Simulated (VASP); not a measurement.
# Band structure of ZrPbO₃

ZrPbO₃ (space group Pm3̄m, No. 221), a = 4.094 Å. The bands below were taken from an LDA calculation by VASP (6 × 6 × 6 k-points). Zero is the top of the valence band.

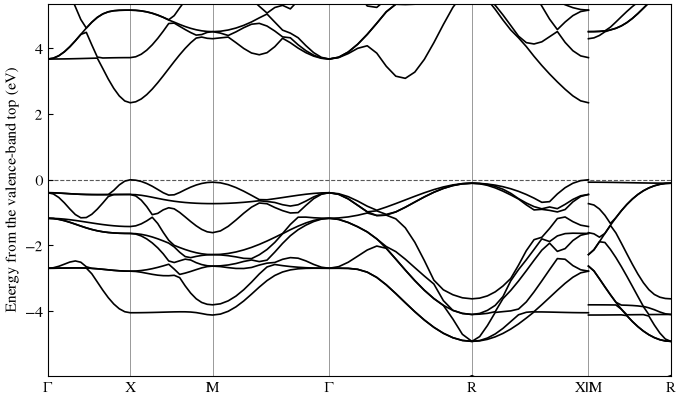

Both band edges lie at X on this path. The smallest gap on the path, 2.34 eV, is a vertical one to within 0.01 eV. The top valence bands (9 of them) reach down to −4.9 eV. Gaps from LDA tend to fall short of measured ones, often by a third or more. The run leaves out spin–orbit coupling, which for Pb splits and shifts bands noticeably.

Measured cost: 88 s on 4 MPI ranks of AMD EPYC 7R43 (Zen 3), shared host (VASP, SCF and bands, LDA, ZrPbO3, 5 atoms, k-mesh 6×6×6, cutoff 520 eV).
